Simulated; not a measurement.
# H_Br (+1) in a 54-atom cell of LiBr (Fm-3m)

Aim: the structure, spin and electronic states of H_Br in LiBr (Fm-3m) with charge +1. The model is a cell of 54 host atoms with 1 Br taken out and 1 H put in.

Main program and level: unnamed code; plane-wave PAW DFT, PBE; relaxation and single points of a defect supercell at fixed charge in a uniform background.

### Step 1. The starting structure

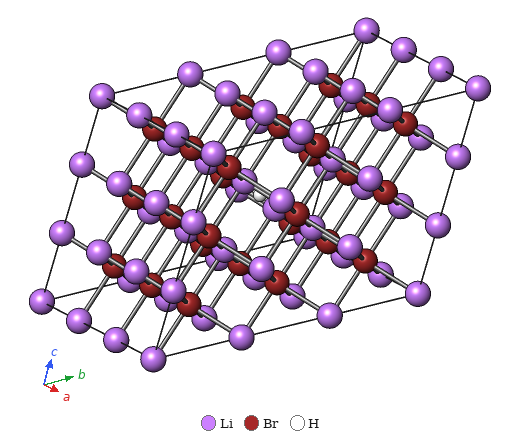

Start, viewed slightly off an axis; lithium purple, bromine red, hydrogen white. Bonds to atoms that aren't drawn are left out. Some periodic images of atoms are drawn too.

The cell holds 54 atoms: 27 Li, 26 Br and 1 H. Cell: a = 11.686 Å, b = 11.686 Å, c = 11.686 Å, α = 60.0°, β = 60.0°, γ = 60.0°. It derives from LiBr (space group Fm-3m). Nearest the centre at fractional (0.500, 0.500, 0.500): H28 at 0.00 Å, Li51 at 2.75 Å, Li47 at 2.75 Å, Li35 at 2.75 Å, Li45 at 2.75 Å, Li29 at 2.75 Å, Li33 at 2.75 Å, Br26 at 3.90 Å. The cell carries charge +1.

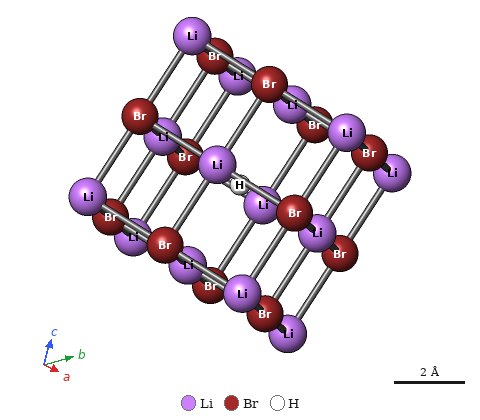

The atoms within 5 Å of the centre.

As a file:

```xyz
54
Lattice="0.0000 8.2633 8.2633 8.2633 0.0000 8.2633 8.2633 8.2633 0.0000" Properties=species:S:1:pos:R:3 pbc="T T T"
Li    0.0000    0.0000    0.0000
Br    2.7544    2.7544    2.7544
Li    2.7544    2.7544    0.0000
Br    5.5089    5.5089    2.7544
Li    5.5089    5.5089    0.0000
Br    8.2633    8.2633    2.7544
Li    2.7544    0.0000    2.7544
Br    5.5089    2.7544    5.5089
Li    5.5089    2.7544    2.7544
Br    8.2633    5.5089    5.5089
Li    8.2633    5.5089    2.7544
Br   11.0178    8.2633    5.5089
Li    5.5089    0.0000    5.5089
Br    8.2633    2.7544    8.2633
Li    8.2633    2.7544    5.5089
Br   11.0178    5.5089    8.2633
Li   11.0178    5.5089    5.5089
Br   13.7722    8.2633    8.2633
Li    0.0000    2.7544    2.7544
Br    2.7544    5.5089    5.5089
Li    2.7544    5.5089    2.7544
Br    5.5089    8.2633    5.5089
Li    5.5089    8.2633    2.7544
Br    8.2633   11.0178    5.5089
Li    2.7544    2.7544    5.5089
Br    5.5089    5.5089    8.2633
Li    5.5089    5.5089    5.5089
H     8.2633    8.2633    8.2633
Li    8.2633    8.2633    5.5089
Br   11.0178   11.0178    8.2633
Li    5.5089    2.7544    8.2633
Br    8.2633    5.5089   11.0178
Li    8.2633    5.5089    8.2633
Br   11.0178    8.2633   11.0178
Li   11.0178    8.2633    8.2633
Br   13.7722   11.0178   11.0178
Li    0.0000    5.5089    5.5089
Br    2.7544    8.2633    8.2633
Li    2.7544    8.2633    5.5089
Br    5.5089   11.0178    8.2633
Li    5.5089   11.0178    5.5089
Br    8.2633   13.7722    8.2633
Li    2.7544    5.5089    8.2633
Br    5.5089    8.2633   11.0178
Li    5.5089    8.2633    8.2633
Br    8.2633   11.0178   11.0178
Li    8.2633   11.0178    8.2633
Br   11.0178   13.7722   11.0178
Li    5.5089    5.5089   11.0178
Br    8.2633    8.2633   13.7722
Li    8.2633    8.2633   11.0178
Br   11.0178   11.0178   13.7722
Li   11.0178   11.0178   11.0178
Br   13.7722   13.7722   13.7722
```

Screening for the image-charge correction: ε∞ = 3.56, ε0 = 12.63, from a response run on this crystal (DFPT, PBEsol) at that run's own cell.

The cell's shortest repeat is 11.7 Å.

The run is spin-polarised, with the moment locked to 1 μB.

### Step 2. Relaxation, PBE

Each atom starts 0.05 Å or so off its site in a random direction: a symmetric start keeps its symmetry, and would miss off-centre moves and Jahn–Teller distortions. Forces are taken at the zone centre alone. The cell holds 1 electron fewer than the neutral one, with a uniform background that keeps it neutral on the whole. The electron count is odd, so at least one spin is unpaired; this run locks the moment at 1 μB.

qp1_M1.relax_smeared/input.yaml

```yaml
crystal:
  lattice:
    - [0.0, 2.75444022, 2.75444022]
    - [2.75444022, 0.0, 2.75444022]
    - [2.75444022, 2.75444022, 0.0]
  atoms:
    - { symbol: Li, position: [0.0, 0.0, 0.0] }
    - { symbol: Br, position: [0.5, 0.5, 0.5] }
  supercell: [3, 3, 3]
  defects: [{ substitution: { at: 27, symbol: H } }]
total_charge: 1
basis:
  ecutwfc: 420
  xc_grid: 2
hamiltonian:
  xc: pbe
kpoints:
  mp_grid: { grid: [1, 1, 1] }
magnetization:
  spin_polarized: true
  initial_magnetization: 1
  spin_locking: { lock_magnetization: hard }
scf:
  occupations: { method: fermi_dirac, width: 0.01 }
  max_iter: 100
output:
  forces: true
  charged_corrections: { epsilon: 3.56, static_epsilon: 12.63 }
relax:
  f_tol: 0.01
  max_steps: 80
  random_displacement: { amplitude: 0.05, seed: 4087 }
checkpoint:
  write: "../qp1_M1.relax_smeared.run"
  compress: false
  write_wavefunctions: true
  write_every: 100000
```

The run is started by

```sh
> dft run input.yaml --threads 4 --pin off --max-ram 7536MiB --backend cpu --events-out ev --progress --plain --runs-dir out
```

Numbers of over 12 decimals in the logs are rounded to 6 here.

The program printed:

```text
[... repeated set-up lines and file paths are left out, and long positions are rounded to six places ...]
Engine: dft, aarch64-unknown-linux-gnu
Pseudopotentials: kind: paw
Pseudopotential: Li, paw, valence charge 3, recommended cutoff 420 eV (normal), Li.paw
Pseudopotential: Br, paw, valence charge 7, recommended cutoff 420 eV (normal), Br.paw
Pseudopotential: H, paw, valence charge 1, recommended cutoff 420 eV (normal), H.paw
Functional definition: PBE
  parameter kappa = 0.804
  parameter beta = 0.066725
  exchange = pbe_x(kappa = kappa, mu = beta*pi^2/3)
  correlation = pbe_c(beta = beta)
Crystal: 54 atoms, lattice volume = 1128.480 Å³
Basis set: ecut = 420 eV, 22123 PW (Γ), exchange–correlation on 160×160×160 points (8 copies of the dense FFT grid, shifted against one another)
Bands: 186, of which v1, the nominal top of the filled ones, is band 132 counted from 1 (131 counted from 0)
Symmetry: 1 space group operations
k-points: 1
Non-local potential: Li, projectors of the file, l = 0: 3, l = 1: 2, l = 2: 1
Non-local potential: Br, projectors of the file, l = 0: 2, l = 1: 2, l = 2: 2
Non-local potential: H, projectors of the file, l = 0: 2, l = 1: 1
PAW form: soft (Blöchl's): semilocal exchange-correlation on the pseudo side does not see the compensation charge
PAW one-centre angular grid: Li, 110 points (default); XC on 64 Gauss nodes
PAW one-centre angular grid: Br, 110 points (default); XC on 64 Gauss nodes
PAW one-centre angular grid: H, 110 points (default); XC on 64 Gauss nodes
Starting moments: Σ|m| = 1 μB on 54 of 54 sites
Initial wavefunctions: pseudopotential atomic-orbital guess
Functional: x = pbe(κ = 0.804, μ = 0.219515), c = pbe(β = 0.066725)
iter 1 solved again at ethr=3.00e-3 eV; its pass at ethr=3.10e-3 eV (dr2=7.88e0 eV) is discarded
SCF iter   1: F=—  HF=-77987.275787 eV  |F-HF|=—  |Δ(HF+E_count)|=         —  Δρ=1.41e-2 (↑1.17e-2 ↓1.41e-2)  dr2=7.90e0  dr2_m=2.84e-2  M=1.000 μB ∫|m|=1.011 μB  β_m=0.30  ethr=3.00e-3  ⟨swp⟩=12.0  Hψ=3646  notcnv=0  defer=4
preconditioner: auto → Resta (q_TF=auto, 2.140 Å⁻¹)  ε∞=3.1  [insulator: Δε(μ)=0.029 eV  Ē_g=11.154 eV  σ=0.010 eV  W_gap=0.61  n_scr=168 (ndim 8)  ℏωp=16.0 eV  f_vac=0.000  D(μ)=37.32/eV (n_scr^D=282)  ε∞_Penn≈3.1]
spin=Collinear: Resta preconditioning applied to the charge; magnetization (m = ρ↑ − ρ↓) channel mixes plain (no charge-response kernel on spin).
SCF iter   2: F=—  HF=-77986.251487 eV  |F-HF|=—  |Δ(HF+E_count)|=    1.02e0  Δρ=9.98e-3 (↑8.31e-3 ↓9.98e-3)  dr2=3.90e0  dr2_m=1.16e-2  M=1.000 μB ∫|m|=1.010 μB  β_m=0.65  ethr=3.00e-3  ⟨swp⟩=3.5  Hψ=504  notcnv=0  defer=30
SCF iter   3: F=—  HF=-77986.761418 eV  |F-HF|=—  |Δ(HF+E_count)|=   5.10e-1  Δρ=1.01e-2 (↑1.72e-3 ↓1.01e-2)  dr2=4.43e0  dr2_m=2.26e-1  M=1.000 μB ∫|m|=1.080 μB  β_m=0.82  ethr=1.48e-3  ⟨swp⟩=3.5  Hψ=591  notcnv=0  defer=90
SCF iter   4: F=—  HF=-77986.430536 eV  |F-HF|=—  |Δ(HF+E_count)|=   3.31e-1  Δρ=7.89e-3 (↑9.74e-4 ↓7.89e-3)  dr2=3.03e0  dr2_m=1.63e-1  M=1.000 μB ∫|m|=1.066 μB  β_m=0.91  ethr=1.48e-3  ⟨swp⟩=2.0  Hψ=430  notcnv=0  defer=91
SCF iter   5: F=—  HF=-77986.267719 eV  |F-HF|=—  |Δ(HF+E_count)|=   1.63e-1  Δρ=6.26e-3 (↑4.61e-4 ↓6.26e-3)  dr2=2.13e0  dr2_m=9.46e-2  M=1.000 μB ∫|m|=1.061 μB  β_m=0.67  ethr=1.15e-3  ⟨swp⟩=1.5  Hψ=364  notcnv=0  defer=91
SCF iter   6: F=—  HF=-77986.057191 eV  |F-HF|=—  |Δ(HF+E_count)|=   2.11e-1  Δρ=4.56e-3 (↑5.25e-4 ↓4.56e-3)  dr2=1.22e0  dr2_m=4.34e-2  M=1.000 μB ∫|m|=1.053 μB  β_m=0.48  ethr=8.11e-4  ⟨swp⟩=2.0  Hψ=397  notcnv=0  defer=91
SCF iter   7: F=—  HF=-77985.861682 eV  |F-HF|=—  |Δ(HF+E_count)|=   1.96e-1  Δρ=2.16e-3 (↑4.82e-4 ↓2.16e-3)  dr2=3.24e-1  dr2_m=7.73e-3  M=1.000 μB ∫|m|=1.045 μB  β_m=0.45  ethr=4.62e-4  ⟨swp⟩=3.0  Hψ=675  notcnv=0  defer=91
SCF iter   8: F=—  HF=-77985.821004 eV  |F-HF|=—  |Δ(HF+E_count)|=   4.07e-2  Δρ=1.77e-3 (↑3.53e-4 ↓1.77e-3)  dr2=9.66e-2  dr2_m=1.00e-2  M=1.000 μB ∫|m|=1.057 μB  β_m=0.63  ethr=1.23e-4  ⟨swp⟩=3.0  Hψ=531  notcnv=0  defer=96
SCF iter   9: F=—  HF=-77985.874241 eV  |F-HF|=—  |Δ(HF+E_count)|=   5.32e-2  Δρ=7.87e-3 (↑1.79e-4 ↓7.87e-3)  dr2=2.36e0  dr2_m=1.64e-1  M=1.000 μB ∫|m|=1.196 μB  β_m=0.41  ethr=3.67e-5  ⟨swp⟩=3.5  Hψ=461  notcnv=0  defer=96  recentre
SCF iter  10: F=—  HF=-77985.868408 eV  |F-HF|=—  |Δ(HF+E_count)|=   5.83e-3  Δρ=8.73e-3 (↑2.62e-4 ↓8.73e-3)  dr2=2.95e0  dr2_m=2.03e-1  M=1.000 μB ∫|m|=1.225 μB  β_m=0.05  ethr=3.67e-5  ⟨swp⟩=3.0  Hψ=533  notcnv=0  defer=96
SCF iter  11: F=—  HF=-77985.920178 eV  |F-HF|=—  |Δ(HF+E_count)|=   5.18e-2  Δρ=8.46e-3 (↑1.91e-4 ↓8.46e-3)  dr2=2.74e0  dr2_m=1.87e-1  M=1.000 μB ∫|m|=1.218 μB  β_m=0.12  ethr=3.67e-5  ⟨swp⟩=3.0  Hψ=527  notcnv=0  defer=96
SCF iter  12: F=—  HF=-77985.873020 eV  |F-HF|=—  |Δ(HF+E_count)|=   4.72e-2  Δρ=3.21e-3 (↑1.23e-4 ↓3.21e-3)  dr2=5.23e-1  dr2_m=2.53e-2  M=1.000 μB ∫|m|=1.045 μB  β_m=0.09  ethr=3.67e-5  ⟨swp⟩=4.0  Hψ=560  notcnv=0  defer=91
SCF iter  13: F=—  HF=-77985.926031 eV  |F-HF|=—  |Δ(HF+E_count)|=   5.30e-2  Δρ=7.78e-3 (↑1.63e-4 ↓7.78e-3)  dr2=2.39e0  dr2_m=1.53e-1  M=1.000 μB ∫|m|=1.189 μB  β_m=0.07  ethr=3.67e-5  ⟨swp⟩=4.0  Hψ=482  notcnv=0  defer=91  recentre
SCF iter  14: F=—  HF=-77985.930625 eV  |F-HF|=—  |Δ(HF+E_count)|=   4.59e-3  Δρ=7.83e-3 (↑2.00e-4 ↓7.83e-3)  dr2=2.42e0  dr2_m=1.53e-1  M=1.000 μB ∫|m|=1.186 μB  β_m=0.06  ethr=3.67e-5  ⟨swp⟩=1.0  Hψ=428  notcnv=0  defer=91
SCF iter  15: F=—  HF=-77985.857870 eV  |F-HF|=—  |Δ(HF+E_count)|=   7.28e-2  Δρ=2.80e-3 (↑1.45e-4 ↓2.80e-3)  dr2=3.57e-1  dr2_m=2.03e-2  M=1.000 μB ∫|m|=1.040 μB  β_m=0.04  ethr=3.67e-5  ⟨swp⟩=4.0  Hψ=489  notcnv=0  defer=91
SCF iter  16: F=—  HF=-77985.852066 eV  |F-HF|=—  |Δ(HF+E_count)|=   5.80e-3  Δρ=1.80e-3 (↑1.85e-4 ↓1.80e-3)  dr2=1.42e-1  dr2_m=9.07e-3  M=1.000 μB ∫|m|=1.035 μB  β_m=0.03  ethr=3.67e-5  ⟨swp⟩=1.0  Hψ=354  notcnv=0  defer=91
SCF iter  17: F=—  HF=-77985.853445 eV  |F-HF|=—  |Δ(HF+E_count)|=   1.38e-3  Δρ=2.83e-3 (↑1.95e-4 ↓2.83e-3)  dr2=3.17e-1  dr2_m=1.87e-2  M=1.000 μB ∫|m|=1.051 μB  β_m=0.02  ethr=3.67e-5  ⟨swp⟩=2.0  Hψ=332  notcnv=0  defer=91
SCF iter  18: F=—  HF=-77985.854534 eV  |F-HF|=—  |Δ(HF+E_count)|=   1.09e-3  Δρ=2.62e-3 (↑1.82e-4 ↓2.62e-3)  dr2=2.84e-1  dr2_m=1.92e-2  M=1.000 μB ∫|m|=1.037 μB  β_m=0.01  ethr=3.67e-5  ⟨swp⟩=2.5  Hψ=381  notcnv=0  defer=91
SCF iter  19: F=—  HF=-77985.850621 eV  |F-HF|=—  |Δ(HF+E_count)|=   3.91e-3  Δρ=9.07e-4 (↑2.04e-4 ↓9.07e-4)  dr2=3.45e-2  dr2_m=2.83e-3  M=1.000 μB ∫|m|=1.032 μB  β_m=0.02  ethr=3.67e-5  ⟨swp⟩=1.0  Hψ=354  notcnv=0  defer=91
[...]
SCF iter  35: F=-77985.851334 eV  HF=-77985.851345 eV  |F-HF|=1.07e-5  |Δ(HF+E_count)|=   1.08e-7  Δρ=2.12e-5 (↑1.09e-6 ↓2.12e-5)  dr2=1.75e-5  dr2_m=1.19e-6  M=1.000 μB ∫|m|=1.034 μB  β_m=0.88  ethr=4.16e-9  ⟨swp⟩=1.5  Hψ=282  notcnv=0  defer=91
SCF iter  36: F=-77985.851344 eV  HF=-77985.851345 eV  |F-HF|=9.49e-7  |Δ(HF+E_count)|=   2.03e-7  Δρ=5.93e-6 (↑3.40e-7 ↓5.93e-6)  dr2=1.49e-6  dr2_m=8.95e-8  M=1.000 μB ∫|m|=1.034 μB  β_m=0.94  ethr=9.51e-10  ⟨swp⟩=2.0  Hψ=782  notcnv=0
SCF iter  37: F=-77985.851344 eV  HF=-77985.851345 eV  |F-HF|=1.89e-7  |Δ(HF+E_count)|=   1.90e-8  Δρ=2.58e-6 (↑2.07e-7 ↓2.58e-6)  dr2=2.92e-7  dr2_m=1.72e-8  M=1.000 μB ∫|m|=1.034 μB  β_m=0.97  ethr=5.67e-10  ⟨swp⟩=2.0  Hψ=498  notcnv=0
SCF iter  38: F=-77985.851345 eV  HF=-77985.851345 eV  |F-HF|=7.33e-9  |Δ(HF+E_count)|=   7.03e-9  Δρ=5.12e-7 (↑1.23e-7 ↓5.12e-7)  dr2=1.22e-8  dr2_m=6.70e-10  M=1.000 μB ∫|m|=1.034 μB  ethr=1.11e-10  ⟨swp⟩=2.0  Hψ=644  notcnv=0
at 3 of the mixer's solves, the last at iteration 28, it left a direction of its history that read negative out of its fit and stepped the other way along it
SCF 1 converged in 38 iterations: F = -77985.851345 eV  dr2 = 1.22e-8
  greatest PAW one-centre occupation: 1.000 electrons in one spin orbital (limit 2), on the Li atom at site 34 (counted from 0), in its partial waves of l = 0
relax step   1: F+E_penalty+E_count = -77985.85134455 eV  Δ(F+E_penalty+E_count) = +0.000e0 eV  max|allowed force component| = 3.388e-1 eV/Å  Δτ_max = 0.0000 Å  (38 SCF iters, dr2 threshold 2.50e-6 eV, accepted)
[... the SCF cycles and remarks between the steps are left out from here to the last step ...]
relax step   2: F+E_penalty+E_count = -77986.47503469 eV  Δ(F+E_penalty+E_count) = -6.237e-1 eV  max|allowed force component| = 2.640e-1 eV/Å  Δτ_max = 0.1986 Å  (8 SCF iters, dr2 threshold 7.17e-6 eV, accepted)
relax step   3: F+E_penalty+E_count = -77986.57345948 eV  Δ(F+E_penalty+E_count) = -9.842e-2 eV  max|allowed force component| = 1.514e-1 eV/Å  Δτ_max = 0.1643 Å  (6 SCF iters, dr2 threshold 4.36e-6 eV, accepted)
relax step   4: F+E_penalty+E_count = -77986.62740177 eV  Δ(F+E_penalty+E_count) = -5.394e-2 eV  max|allowed force component| = 4.541e-2 eV/Å  Δτ_max = 0.0748 Å  (6 SCF iters, dr2 threshold 7.54e-6 eV, accepted)
relax step   5: F+E_penalty+E_count = -77986.63699807 eV  Δ(F+E_penalty+E_count) = -9.596e-3 eV  max|allowed force component| = 5.452e-3 eV/Å  Δτ_max = 0.0207 Å  (7 SCF iters, dr2 threshold 1.86e-7 eV, accepted)
iter 1 solved again at ethr=2.91e-12 eV; its pass at ethr=3.10e-3 eV (dr2=7.65e-9 eV) is discarded
SCF iter   1: F=—  HF=-77986.636998 eV  |F-HF|=—  |Δ(HF+E_count)|=         —  Δρ=3.71e-7 (↑3.71e-7 ↓2.58e-7)  dr2=7.34e-9  dr2_m=4.08e-10  M=1.000 μB ∫|m|=1.034 μB  β_m=0.30  ethr=2.91e-12  ⟨swp⟩=2.0  Hψ=1274  notcnv=0  defer=91
SCF iter   2: F=-77986.636998 eV  HF=-77986.636998 eV  |F-HF|=3.54e-9  |Δ(HF+E_count)|=   3.62e-9  Δρ=2.99e-7 (↑2.99e-7 ↓1.99e-7)  dr2=4.43e-9  dr2_m=2.72e-10  M=1.000 μB ∫|m|=1.034 μB  ethr=2.79e-12  ⟨swp⟩=2.5  Hψ=512  notcnv=0
SCF 6 converged in 2 iterations: F = -77986.636998 eV  dr2 = 4.43e-9
relax step   6: F+E_penalty+E_count = -77986.63699807 eV  Δ(F+E_penalty+E_count) = -2.372e-9 eV  max|allowed force component| = 5.456e-3 eV/Å  Δτ_max = 0.0000 Å  (2 SCF iters, accepted)
NSCF: frozen V_eff on 1 k-points
the band table was solved once a step of the walk had ended and its energy, with any forces and stress, was formed, with the checks that follow a solve (2126 applications of the Hamiltonian). They found nothing against the state; [...]
SCF converged after 2 iterations
Magnetization: 1.0000 μB (132.0000 up, 131.0000 down)
Absolute magnetization: 1.0335 μB (∫|ρ↑−ρ↓|, with the PAW one-centre terms)
Spin contamination: 0.0014 ħ² per cell (⟨S²⟩ above its minimum at these occupations)
Per-site moments (μB) at R_I (Å): [(1.5239182970058571e-5, 1.114131), (3.737225045062029e-5, 1.134125), (0.000367167, 1.134351), [... 51 left out ...]
Free energy (F): -77986.636998 eV
Harris-Foulkes:  -77986.636998 eV  (|F-HF|=3.54e-9)
Internal energy: -77986.636998 eV  (E = F + TS)
E sigma→0 (E₀):  -77986.636998 eV
Fermi energy:    3.218760 (↑ 4.329903, ↓ 3.215503) eV
--- Per-component energies (eV) ---
  E_band       = -2788.101659
  E_kinetic    = 4079.199896
  E_local      = -8642.839482  (includes V_loc(G=0)·N_el)
  E_nonlocal   = 931.106547
  E_hartree    = 2291.866383
  E_xc         = -7188.684829
  E_vxc        = -3093.931883  (∫ρ·V_xc dr)
  E_paw        = -58978.767699  (= ΣΔE_a)
  E_vpaw       = -645.370126  (= ΣTr[D̂ρ^β])
  E_aug_tail   = -0.000757  (compensation charges beyond the density's cutoff)
  E_ewald      = -10478.517058
  E_smearing   = -0.000000  (= −TS)
  E_closure    = -0.000000  (closes the sum)
  E_deformation_potential = 10.304802  (in the stress; not in F)
  Σ components = -77986.636998   (vs F -77986.636998, Δ=0.00e0)
--- Forces (eV/Å), atoms counted from 1 ---
  atom   1  Li     0.00083107     0.00023851     0.00045233
  atom   2  Br     0.00023401     0.00031969    -0.00041222
  [... 9 atoms left out ...]
  atom  12  Br    -0.00125697     0.00018419     0.00111835
  [... 15 atoms left out ...]
  atom  28  H      0.00046657     0.00008080     0.00081032
  atom  29  Li    -0.00049202    -0.00039984     0.00525014
  atom  30  Br    -0.00236730    -0.00216753     0.00029316
  [... 1 atom left out ...]
  atom  32  Br     0.00031834     0.00237482    -0.00231620
  atom  33  Li    -0.00077568     0.00510362     0.00072880
  [... 1 atom left out ...]
  atom  35  Li    -0.00500448     0.00017376    -0.00051330
  [... 9 atoms left out ...]
  atom  45  Li     0.00520002    -0.00040853     0.00018744
  [... 1 atom left out ...]
  atom  47  Li     0.00016211    -0.00545566    -0.00062625
  [... 3 atoms left out ...]
  atom  51  Li    -0.00078994    -0.00010415    -0.00501198
  [... 3 atoms left out ...]
  max |Σ_I F_I| component: 9.25e-6 eV/Å
--- Charged-cell corrections in eV (Makov–Payne, q = +1.000 e, ε = 12.630) ---
  F (periodic)     = -77986.636998  (uncorrected; the corrections below are reported, never added to it)
  E_corr1          = +0.158147  (monopole, q²α_M/2εL)
  F Makov-Payne    = -77986.478851  (F + E_corr1; no measured alignment; for a localised charge, not one spread in a band: unchecked)
  no potential alignment in this run, which stands beside a crystal: run the host's input off dft write-host-input, and read the two finished runs by dft place-levels (neither reads a slab, a wire or a sheet, whose cell leaves a vacuum)
--- Band table (eV) ---
  k-point 0 ↑: bands = ["-42.6105", "-42.6103", "-42.6102", "-42.6102", [... 178 left out ...] "10.7111", "10.7118", "11.0192", "11.0194"]
  k-point 0 ↓: bands = ["-42.6102", "-42.6101", "-42.6100", "-42.6099", [... 178 left out ...] "10.7144", "10.7150", "11.0198", "11.0201"]
--- Relaxed structure (6 steps of the walk, 6 accepted, 0 SCFs on fresh bases) ---
  F+E_penalty+E_count = -77986.63699807 eV   max|allowed force component| = 5.456e-3 eV/Å
  atoms:
    - { symbol: Li, position: [-0.000169, 0.000622, -5.541253376644049e-5] }
    - { symbol: Br, position: [0.166258, 0.167091, 0.166251] }
    [... 9 atoms left out ...]
    - { symbol: Br, position: [0.172814, 0.500699, 0.826979] }
    [... 15 atoms left out ...]
    - { symbol: H, position: [0.499108, 0.498603, 0.500415] }
    - { symbol: Li, position: [0.314963, 0.315772, 0.684960] }
    - { symbol: Br, position: [0.499815, 0.500659, 0.827217] }
    [... 1 atom left out ...]
    - { symbol: Br, position: [0.499813, 0.827864, 0.172778] }
    - { symbol: Li, position: [0.314812, 0.685549, 0.315176] }
    [... 1 atom left out ...]
    - { symbol: Li, position: [0.314977, 0.685599, 0.684789] }
    [... 9 atoms left out ...]
    - { symbol: Li, position: [0.684724, 0.315745, 0.315126] }
    [... 1 atom left out ...]
    - { symbol: Li, position: [0.684823, 0.315738, 0.684824] }
    [... 3 atoms left out ...]
    - { symbol: Li, position: [0.684613, 0.685562, 0.315163] }
    [... 3 atoms left out ...]
```

Wall time 67 s (4 threads of Arm Neoverse V2, shared host); peak memory 1.6 GiB; 4.3 min of CPU time.

(Continued in part 2 of 2.)

[Logs are printed without paths, hosts, clocks, repeated set-up lines and the standing remarks that a program may print on its own settings, such as how far it seeks lower states.]

[Hosts, paths, dates, database ids (printed as entryN), source tags and the programs' standing remarks are cut or masked in the printed files.]

[A defect's name tells the site on which it was built; relaxed atoms can leave that site.]

[For some hosts the program warned that the k-mesh of the response run may be too coarse for force constants and the static dielectric constant; such warnings are not shown here.]
